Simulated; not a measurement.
# Zr6CoBi2: densities and their differences, part 2 of 2

For Zr6CoBi2 at its listed geometry, this session asks how the density differs from that of free atoms, which states sit where, how the density follows a moved atom, how the functional moves the density and where an added electron goes.

DFT PBEsol, scalar-relativistic, plane waves, PAW. The steps go on from the part before.

## Step 6: The same cell with r2SCAN

input.yaml reads:

```yaml
crystal:
  lattice:
    - [7.9100993192, 0.0, 0.0]
    - [-3.9550496596, 6.8503469569, 0.0]
    - [0.0, 0.0, 3.66480779]
  atoms:
    - { symbol: Zr, position: [0.23483788, 0.0, 0.5] }
    - { symbol: Zr, position: [0.0, 0.23483788, 0.5] }
    - { symbol: Zr, position: [0.76516212, 0.76516212, 0.5] }
    - { symbol: Zr, position: [0.60524183, 0.0, 0.0] }
    - { symbol: Zr, position: [0.0, 0.60524183, 0.0] }
    - { symbol: Zr, position: [0.39475817, 0.39475817, 0.0] }
    - { symbol: Co, position: [0.0, 0.0, 0.0] }
    - { symbol: Bi, position: [0.33333333, 0.66666667, 0.5] }
    - { symbol: Bi, position: [0.66666667, 0.33333333, 0.5] }
basis:
  ecutwfc: 500
  fft_grid_basis: typed
kpoints:
  mp_grid: { grid: [6, 6, 10] }
hamiltonian:
  xc: r2scan
  pseudopotentials: { kind: paw }
scf:
  occupations: { method: gaussian, width: 0.05 }
output:
  forces: true
  stress: true
  eigenvalues: true
  bader: true
  write_density: true
  volumetric_format: npy
```

The run is started by

```console
$ dft run input.yaml --threads 2 --pin off --max-ram 4096MiB --backend cpu --events-out ev --progress --plain --runs-dir out
```

Log:

```text
Warning: RAYON_NUM_THREADS=2 ignored (pool sized by the plan → 2); use --threads N
Engine: dft, aarch64-unknown-linux-gnu
Pseudopotentials: kind: paw
Pseudopotential: Zr, paw, valence charge 12, recommended cutoff 500 eV (meta_gga), Zr.paw
Pseudopotential: Co, paw, valence charge 17, recommended cutoff 500 eV (meta_gga), Co.paw
Pseudopotential: Bi, paw, valence charge 15, recommended cutoff 500 eV (meta_gga), Bi.paw
Functional definition: r2SCAN
  parameter k0 = 0.174
  parameter k1 = 0.065
  parameter a1 = 4.9479
  exchange = r2scan_x(k0 = k0, k1 = k1, a1 = a1)
  correlation = r2scan_c
Crystal: 9 atoms, lattice volume = 198.585 Å³
Basis set: ecut = 500 eV, 5059 PW (Γ), exchange–correlation on 240×240×108 points (64 copies of the dense FFT grid, shifted against one another)
Bands: 72, of which v1, the nominal top of the filled ones, is band 60 counted from 1 (59 counted from 0)
Symmetry: 12 space group operations
Space group: P-62m (ITA 189), of the structure as read, at distance tolerance 5.8e-5 Å
k-points: 42 of 360 (time reversal used)
Non-local potential: Zr, projectors of the file, l = 0: 3, l = 1: 2, l = 2: 2, l = 3: 2
Non-local potential: Co, projectors of the file, l = 0: 3, l = 1: 2, l = 2: 3, l = 3: 1
Non-local potential: Bi, projectors of the file, l = 0: 2, l = 1: 2, l = 2: 2, l = 3: 2
PAW form: soft (Blöchl's): semilocal exchange-correlation on the pseudo side does not see the compensation charge
PAW frozen core: Zr, regenerated for the run's functional (the file was generated under x = pbe(κ = 0.804, μ = 0.2195149727645171), c = pbe(β = 0.06672455060314922))
PAW frozen core: Co, regenerated for the run's functional (the file was generated under x = pbe(κ = 0.804, μ = 0.2195149727645171), c = pbe(β = 0.06672455060314922))
PAW frozen core: Bi, regenerated for the run's functional (the file was generated under x = pbe(κ = 0.804, μ = 0.2195149727645171), c = pbe(β = 0.06672455060314922))
PAW one-centre angular grid: Zr, 590 points (default); XC on 160 Gauss nodes
PAW one-centre angular grid: Co, 590 points (default); XC on 160 Gauss nodes
PAW one-centre angular grid: Bi, 590 points (default); XC on 160 Gauss nodes
Initial density: superposition of atomic densities (neutral atoms: chi_scale 0, normalization atom), corrected by the library's trained network
Initial wavefunctions: pseudopotential atomic-orbital guess
Functional: x = r2scan, c = r2scan; τ floored in thin density (d = 2e-4 eV/Å³)
SCF iter   1: F=—  HF=-55127.285134 eV  |F-HF|=—  |Δ(HF+E_count)|=         —  Δρ=1.92e-2  dr2=8.57e-1  dr2_τ=8.17e-2  ethr=1.77e-3  ⟨swp⟩=6.2  Hψ=10602  notcnv=0  defer=13
preconditioner: auto → Kerker (q_TF=auto, 2.505 Å⁻¹)  [metal: Δε(μ)=0.020 eV  Ē_g=4.879 eV  σ=0.050 eV  W_gap=0.22  n_scr=56 (ndim 8)  ℏωp=17.3 eV  f_vac=0.000  D(μ)=7.21/eV (n_scr^D=68)]
SCF iter   2: F=—  HF=-55127.704058 eV  |F-HF|=—  |Δ(HF+E_count)|=   4.19e-1  Δρ=6.32e-2  dr2=6.79e0  dr2_τ=7.16e-2  ethr=7.20e-4  ⟨swp⟩=2.9  Hψ=6328  notcnv=0  defer=279  recentre
SCF iter   3: F=—  HF=-55127.468843 eV  |F-HF|=—  |Δ(HF+E_count)|=   2.35e-1  Δρ=1.42e-2  dr2=4.83e-1  dr2_τ=4.51e-3  ethr=7.20e-4  ⟨swp⟩=2.8  Hψ=4437  notcnv=0  defer=279
SCF iter   4: F=—  HF=-55127.445578 eV  |F-HF|=—  |Δ(HF+E_count)|=   2.33e-2  Δρ=4.94e-3  dr2=7.69e-2  dr2_τ=1.11e-3  ethr=4.06e-4  ⟨swp⟩=2.0  Hψ=3691  notcnv=0  defer=291
SCF iter   5: F=—  HF=-55127.437667 eV  |F-HF|=—  |Δ(HF+E_count)|=   7.91e-3  Δρ=9.50e-3  dr2=1.62e-1  dr2_τ=4.22e-3  ethr=6.46e-5  ⟨swp⟩=2.1  Hψ=4857  notcnv=0  defer=291  recentre
SCF iter   6: F=—  HF=-55127.431557 eV  |F-HF|=—  |Δ(HF+E_count)|=   6.11e-3  Δρ=8.18e-4  dr2=1.72e-3  dr2_τ=3.79e-5  ethr=6.46e-5  ⟨swp⟩=2.0  Hψ=3510  notcnv=0  defer=291
SCF iter   7: F=—  HF=-55127.431527 eV  |F-HF|=—  |Δ(HF+E_count)|=   2.93e-5  Δρ=8.13e-4  dr2=1.06e-3  dr2_τ=1.96e-5  ethr=1.44e-6  ⟨swp⟩=2.0  Hψ=3967  notcnv=0  defer=291
SCF iter   8: F=—  HF=-55127.431544 eV  |F-HF|=—  |Δ(HF+E_count)|=   1.69e-5  Δρ=6.40e-4  dr2=7.53e-4  dr2_τ=1.62e-5  ethr=8.93e-7  ⟨swp⟩=1.0  Hψ=2731  notcnv=0  defer=291
SCF iter   9: F=—  HF=-55127.431518 eV  |F-HF|=—  |Δ(HF+E_count)|=   2.63e-5  Δρ=3.65e-5  dr2=2.16e-6  dr2_τ=2.11e-7  ethr=6.33e-7  ⟨swp⟩=1.9  Hψ=2921  notcnv=0  defer=291
SCF iter  10: F=—  HF=-55127.431328 eV  |F-HF|=—  |Δ(HF+E_count)|=   1.90e-4  Δρ=4.64e-5  dr2=3.63e-6  dr2_τ=1.48e-7  ethr=1.82e-9  ⟨swp⟩=2.0  Hψ=5240  notcnv=0  defer=293
SCF iter  11: F=—  HF=-55127.431328 eV  |F-HF|=—  |Δ(HF+E_count)|=   3.89e-8  Δρ=3.92e-5  dr2=2.69e-6  dr2_τ=2.49e-8  ethr=1.82e-9  ⟨swp⟩=2.0  Hψ=3486  notcnv=0  defer=293
SCF iter  12: F=—  HF=-55127.431328 eV  |F-HF|=—  |Δ(HF+E_count)|=   6.19e-8  Δρ=2.57e-5  dr2=1.14e-6  dr2_τ=4.30e-8  ethr=1.82e-9  ⟨swp⟩=1.0  Hψ=2731  notcnv=0  defer=293
SCF iter  13: F=-55127.431328 eV  HF=-55127.431328 eV  |F-HF|=1.71e-8  |Δ(HF+E_count)|=   4.76e-8  Δρ=3.57e-6  dr2=2.04e-8  dr2_τ=2.71e-9  ethr=8.40e-11  ⟨swp⟩=9.4  Hψ=12013  notcnv=0
SCF 1 converged in 13 iterations: F = -55127.431328 eV  dr2 = 2.04e-8
SCF converged after 13 iterations
Free energy (F): -55127.431328 eV
Harris-Foulkes:  -55127.431328 eV  (|F-HF|=1.71e-8)
Internal energy: -55127.421449 eV  (E = F + TS)
E sigma→0 (E₀):  -55127.426389 eV
Entropy (-TS):   -0.009879 eV (-1.098 meV/atom)
Fermi energy:    14.658963 eV
--- Per-component energies (eV) ---
  E_band       = -1022.748057
  E_kinetic    = 3058.312618
  E_local      = -10529.799844  (includes V_loc(G=0)·N_el)
  E_nonlocal   = 2051.733276
  E_hartree    = 3842.673624
  E_xc         = -1372.237669
  E_vxc        = -1807.616203  (∫ρ·V_xc dr)
  E_paw        = -40731.430699  (= ΣΔE_a)
  E_vpaw       = -1591.375486  (= ΣTr[D̂ρ^β])
  E_aug_tail   = -0.000453  (compensation charges beyond the density's cutoff)
  E_vtau       = 110.662278  (kinetic-family band-sum trace: ∫τ·v_τ [+ j·A + Jᵃ·Aᵃ] dr)
  E_ewald      = -11447.139741
  E_core_change = 0.467438  (= ΣΔE_core)
  E_smearing   = -0.009879  (= −TS)
  E_closure    = -0.000000  (closes the sum)
  Σ components = -55127.431328   (vs F -55127.431328, Δ=0.00e0)
--- Forces (eV/Å), atoms counted from 1 ---
  atom   1  Zr    -0.03320900    -0.00000000    -0.00000000
  atom   2  Zr     0.01660450    -0.02875984    -0.00000000
  atom   3  Zr     0.01660450     0.02875984    -0.00000000
  atom   4  Zr     0.03373275     0.00000000    -0.00000000
  atom   5  Zr    -0.01686638     0.02921342     0.00000000
  atom   6  Zr    -0.01686638    -0.02921342     0.00000000
  atom   7  Co    -0.00000000    -0.00000000     0.00000000
  atom   8  Bi    -0.00000000    -0.00000000     0.00000000
  atom   9  Bi    -0.00000000     0.00000000     0.00000000
  max |Σ_I F_I| component: 9.95e-17 eV/Å
--- Stress (GPa, compression-positive) ---
        0.020194      -0.000000       0.000000
       -0.000000       0.020194       0.000000
        0.000000       0.000000      -0.349585
  P = ⅓ Tr σ = -0.1031 GPa (-1.031 kbar)
--- Band table (eV; the first three rows and the last of 42) ---
  k-point 0: bands = ["-83.4706", "-45.4673", "-45.2227", "-45.2227", "-36.0759", "-36.0679", "-36.0679", "-35.6812", "-35.6494", "-35.6494", "-13.6443", "-13.5538", "-13.5538", "-13.4701", "-13.4282", "-13.4282", "-13.3686", "-13.3427", "-13.3427", "-13.1675", "-13.0980", "-13.0980", "-12.9234", "-12.8865", "-12.8865", "-12.8450", "-12.8436", "-12.8436", "-8.8157", "-8.8052", "-8.7802", "-8.7802", "-8.7725", "-8.7725", "-8.7593", "-8.7593", "-8.7500", "-8.7500", "2.0311", "2.7584", "9.7094", "9.7094", "9.9403", "11.0432", "11.0432", "11.6204", "12.3694", "12.3694", "12.6480", "12.6480", "12.6608", "12.6608", "12.9136", "13.2360", "14.0950", "14.4287", "14.4287", "15.3318", "15.3318", "15.4027", "15.4717", "15.4717", "16.0615", "16.0615", "16.1884", "16.1884", "16.2992", "16.3710", "16.4308", "16.8681", "16.8681", "17.1534"]
  k-point 1: bands = ["-83.4706", "-45.4676", "-45.2226", "-45.2226", "-36.0744", "-36.0670", "-36.0670", "-35.6806", "-35.6486", "-35.6486", "-13.6363", "-13.5535", "-13.5535", "-13.4658", "-13.4322", "-13.4322", "-13.3780", "-13.3606", "-13.3606", "-13.1741", "-13.0886", "-13.0886", "-12.9270", "-12.8959", "-12.8959", "-12.8619", "-12.8468", "-12.8468", "-8.8047", "-8.7950", "-8.7790", "-8.7790", "-8.7750", "-8.7750", "-8.7574", "-8.7574", "-8.7541", "-8.7541", "2.1321", "2.8031", "9.8312", "9.8312", "10.0635", "11.0630", "11.0630", "11.6691", "12.4012", "12.4012", "12.6312", "12.6312", "12.7800", "12.7800", "12.9016", "12.9446", "13.5865", "14.3158", "14.3158", "15.0870", "15.0870", "15.2103", "15.3982", "15.3982", "15.9309", "15.9309", "16.0771", "16.2483", "16.2875", "16.7447", "16.7447", "16.9200", "16.9200", "17.2720"]
  k-point 2: bands = ["-83.4706", "-45.4684", "-45.2225", "-45.2225", "-36.0705", "-36.0645", "-36.0645", "-35.6790", "-35.6466", "-35.6466", "-13.6149", "-13.5546", "-13.5546", "-13.4635", "-13.4630", "-13.4630", "-13.3922", "-13.3789", "-13.3789", "-13.1941", "-13.0708", "-13.0708", "-12.9370", "-12.9174", "-12.9174", "-12.9047", "-12.8581", "-12.8581", "-8.7790", "-8.7790", "-8.7772", "-8.7772", "-8.7760", "-8.7680", "-8.7629", "-8.7629", "-8.7554", "-8.7554", "2.4178", "2.9280", "10.1516", "10.1516", "10.4010", "11.1025", "11.1025", "11.5411", "12.2246", "12.4134", "12.4575", "12.4575", "12.6117", "12.6117", "13.1312", "13.1312", "13.2862", "14.1377", "14.1377", "14.6142", "14.6142", "14.6710", "15.1664", "15.1664", "15.6471", "15.9451", "16.1253", "16.1253", "16.1771", "16.9919", "16.9919", "17.4786", "17.4786", "17.6645"]
  k-point 41: bands = ["-83.4705", "-45.4704", "-45.2221", "-45.2221", "-36.0590", "-36.0590", "-36.0581", "-35.6748", "-35.6415", "-35.6415", "-13.5878", "-13.5878", "-13.5660", "-13.5660", "-13.5344", "-13.5295", "-13.4290", "-13.3162", "-13.3162", "-13.2631", "-13.0933", "-13.0933", "-12.9646", "-12.9506", "-12.9506", "-12.9206", "-12.9084", "-12.9084", "-8.7982", "-8.7820", "-8.7820", "-8.7713", "-8.7675", "-8.7675", "-8.7657", "-8.7635", "-8.6987", "-8.6987", "3.3667", "3.3667", "9.6779", "9.6779", "10.5846", "11.2663", "11.2663", "11.3841", "11.4982", "12.5074", "12.5074", "12.7172", "12.7172", "13.0173", "13.0817", "13.7807", "13.8492", "13.8492", "13.9351", "13.9351", "14.1474", "14.1643", "14.1954", "14.1954", "15.9345", "15.9345", "16.4096", "16.4096", "17.3355", "17.3702", "17.5014", "17.5014", "17.6763", "17.6763"]
--- Bader charges: 9 sites ---
  site symbol  charge [e]  shift [e]
     0     Zr      0.9718     0.0004
     1     Zr      0.9718     0.0004
     2     Zr      0.9718     0.0004
     3     Zr      0.9012     0.0000
     4     Zr      0.9012     0.0000
     5     Zr      0.9012     0.0000
     6     Co     -2.2533     0.0012
     7     Bi     -1.6829     0.0000
     8     Bi     -1.6829     0.0000
  estimated error of the sums over rays = 7.9e-4 e
```

Run time: 3.2 min. Hardware: 2 threads of Arm Neoverse N1, shared host; peak memory 1.1 GiB.

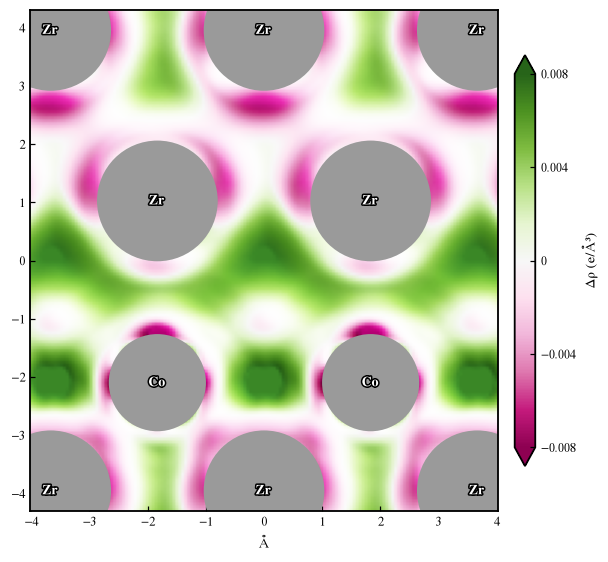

Zr6CoBi2: difference of two self-consistent densities at the same geometry, ρ(r2SCAN) − ρ(PBEsol), on the (11̄0) plane of the conventional cell. Grey discs cover the cores, where the PAW densities can't be compared.

Both runs: unnamed code, plane waves and PAW, same cutoff and k-points.

*How does the change of level move the electrons?*

r2SCAN has more density 1.9 Å from a Zr nucleus (up to 0.009 e/Å³) and less 1.2 Å from a Zr nucleus (by 0.01 e/Å³). Bader charges are Zr +0.80, Co −1.90 and Bi −1.47 e with PBEsol and Zr +0.90 to +0.97, Co −2.25 and Bi −1.68 e with r2SCAN.

## Step 7: Adding 0.5 electron a cell

A uniform background keeps the cell neutral, and the atoms stay fixed.

input.yaml reads:

```yaml
crystal:
  lattice:
    - [7.9100993192, 0.0, 0.0]
    - [-3.9550496596, 6.8503469569, 0.0]
    - [0.0, 0.0, 3.66480779]
  atoms:
    - { symbol: Zr, position: [0.23483788, 0.0, 0.5] }
    - { symbol: Zr, position: [0.0, 0.23483788, 0.5] }
    - { symbol: Zr, position: [0.76516212, 0.76516212, 0.5] }
    - { symbol: Zr, position: [0.60524183, 0.0, 0.0] }
    - { symbol: Zr, position: [0.0, 0.60524183, 0.0] }
    - { symbol: Zr, position: [0.39475817, 0.39475817, 0.0] }
    - { symbol: Co, position: [0.0, 0.0, 0.0] }
    - { symbol: Bi, position: [0.33333333, 0.66666667, 0.5] }
    - { symbol: Bi, position: [0.66666667, 0.33333333, 0.5] }
total_charge: -0.5
basis:
  ecutwfc: 500
  fft_grid_basis: typed
kpoints:
  mp_grid: { grid: [6, 6, 10] }
hamiltonian:
  xc: pbesol
  pseudopotentials: { kind: paw }
scf:
  occupations: { method: gaussian, width: 0.05 }
output:
  forces: true
  stress: true
  eigenvalues: true
  bader: true
  write_density: true
  volumetric_format: npy
```

The run is started by

```console
$ dft run input.yaml --threads 2 --pin off --max-ram 4096MiB --backend cpu --events-out ev --progress --plain --runs-dir out
```

Log, shortened:

```text
Warning: RAYON_NUM_THREADS=2 ignored (pool sized by the plan → 2); use --threads N
[...]
[... 5 set-up lines as earlier in the session ...]
[...]
Crystal: 9 atoms, lattice volume = 198.585 Å³
Basis set: ecut = 500 eV, 5059 PW (Γ), exchange–correlation on 120×120×54 points (8 copies of the dense FFT grid, shifted against one another)
Bands: 72, of which v1, the nominal top of the filled ones, is band 60 counted from 1 (59 counted from 0)
[... 2 set-up lines as earlier in the session ...]
k-points: 42 of 360 (time reversal used)
[...]
  atom   3  Zr     0.02722041     0.04714714    -0.00000000
  atom   4  Zr     0.05944657    -0.00000000    -0.00000000
  atom   5  Zr    -0.02972329     0.05148224     0.00000000
  atom   6  Zr    -0.02972329    -0.05148224     0.00000000
  atom   7  Co    -0.00000000     0.00000000     0.00000000
  atom   8  Bi    -0.00000000    -0.00000000     0.00000000
[...]
--- Stress (GPa, compression-positive) ---
       -5.545243       0.000000       0.000000
        0.000000      -5.545243       0.000000
        0.000000       0.000000      -5.866276
  P = ⅓ Tr σ = -5.6523 GPa (-56.523 kbar)
--- Band table (eV; the first three rows and the last of 42) ---
[...]
--- Bader charges: 9 sites ---
  site symbol  charge [e]  shift [e]
     0     Zr      0.7661     0.0004
     1     Zr      0.7661     0.0004
     2     Zr      0.7661     0.0004
     3     Zr      0.7192     0.0000
     4     Zr      0.7192     0.0000
     5     Zr      0.7192     0.0000
     6     Co     -1.9309     0.0011
     7     Bi     -1.5124     0.0000
     8     Bi     -1.5125     0.0000
  estimated error of the sums over rays = 8.4e-4 e
```

Run time: 1.9 min. Hardware: 2 threads of Arm Neoverse N1, shared host; peak memory 0.88 GiB.

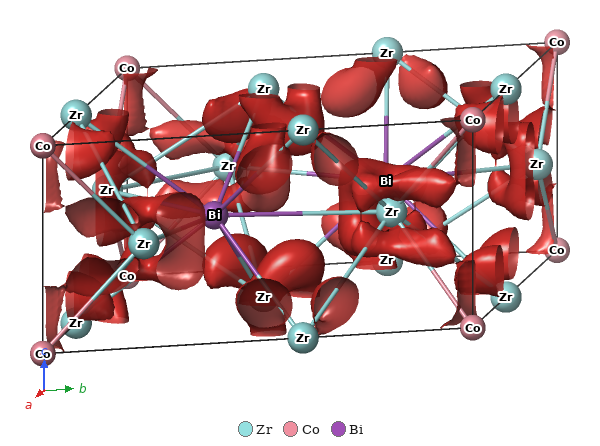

Where the extra electron sits when 0.5 electron is added to the 9-atom cell (uniform compensating background, atoms fixed); the change of density for each carrier, counted positive where the carrier is: red surfaces at +0.008 (nothing reaches −0.008) 1/Å³, in the conventional cell seen slightly off an axis.

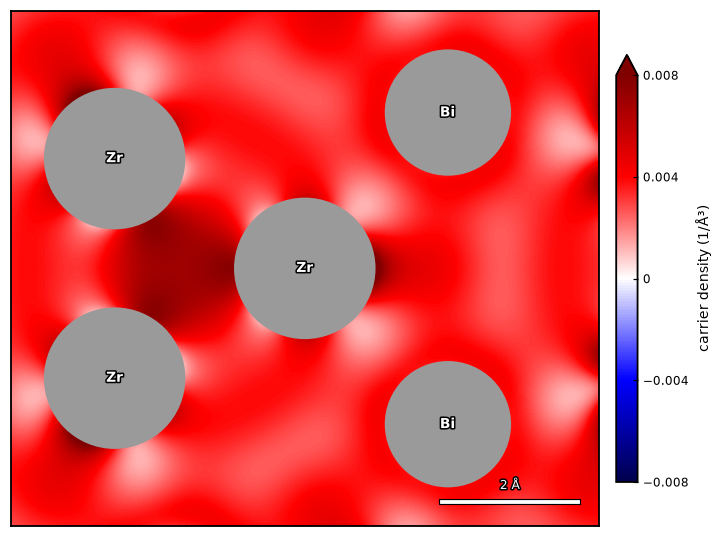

Second picture: a map on the (001) plane of the conventional cell, with grey discs over the atomic cores.

*On which atoms does the carrier sit?*

- In space (atomic cells sized by Bader volumes, not orbital character) the change of density that the added electron brings, screening included, divides as Zr about 70 %, Bi about 25 % and Co about 10 %; this need not match the band edge's orbital character.
- Outside the cores it is densest at the edge of the Zr core regions.
- There is almost no counter-flow of charge.

## Step 8: Outcome

The summary covers parts 1 to 2.

```
                          quantity                                                value
                   gap on the mesh                                         none (metal)
                          pressure                                             -3.5 GPa
                     Bader charges              Zr +0.79 to +0.82, Co -1.90, Bi -1.47 e
     the states at the Fermi level                        Zr 4d (80 %) and Co 3d (15 %)
stiffness against the shift of Bi8                                            6.5 eV/Å²
                       with r2SCAN  gap none (metal), -0.1 GPa, 3.2 min against 2.2 min
```

In words: r2SCAN has more density 1.9 Å from a Zr nucleus (up to 0.009 e/Å³) and less 1.2 Å from a Zr nucleus (by 0.01 e/Å³). In space (atomic cells sized by Bader volumes, not orbital character) the change of density that the added electron brings, screening included, divides as Zr about 70 %, Bi about 25 % and Co about 10 %; this need not match the band edge's orbital character. Spin-orbit coupling is left out for Bi. The final runs have no spin polarisation, so no magnetic state was tried and one may lie lower.
